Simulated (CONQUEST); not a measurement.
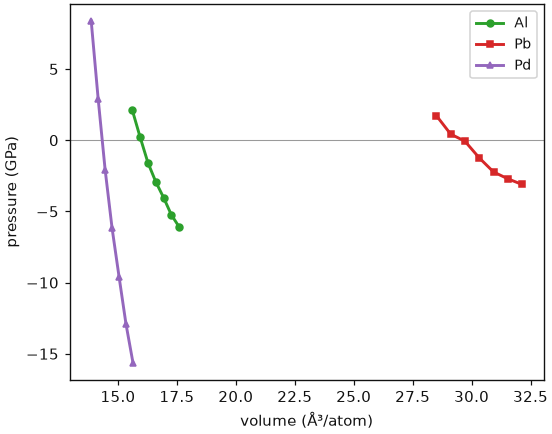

The figure shows the pressure against volume, with one curve for each element, for Al, Pb and Pd (all in space group Fm-3m (No. 225)).

How it was computed, with CONQUEST 1.3: DFT in numerical atomic orbitals with pseudopotentials, no spin polarisation; energies at scaled volumes of the given cell, shape and fractions fixed, counted from the fit's minimum, third-order Birch-Murnaghan fit. Level: LDA.

```json
{"setting": "occupations", "value": "Fermi–Dirac"}
{"setting": "smearing width", "value": "0.05 eV"}
{"setting": "potentials", "value": "PseudoDojo NC LDA"}
```

Settings that differ: Al: k mesh 9×9×7; Pb: k mesh 8×8×6; Pd: k mesh 8×8×6.

Question: Order the curves by fitted equilibrium volume, smallest first.

Answer: Pd 14.331, Al 15.966, Pb 29.508 Å³/atom.

Question: Order the curves by fitted bulk modulus, smallest first.

Answer: Pb 47.6, Al 82.6, Pd 231.8 GPa.

Question: For Al: how does the pressure vary with volume?

Answer: It falls from 2.12 GPa at volume 15.61 Å³/atom to −6.10 GPa at 17.60 Å³/atom, and changes sign near 15.98 Å³/atom.

Question: For Pb: what does the pressure do across the range?

Answer: It falls from 1.73 GPa at volume 28.50 Å³/atom to −3.11 GPa at 32.14 Å³/atom, and changes sign near 29.63 Å³/atom.

Limits of the calculation: spin-orbit coupling left out, heavy elements (Pb).

Run times: 3 timed runs behind this (LDA equation of state) took 2.8 to 6 min of wall time each, on one thread of Intel Xeon 6975P-C (Granite Rapids) or Intel Xeon Platinum 8488C (Sapphire Rapids). The hosts were shared with other jobs.
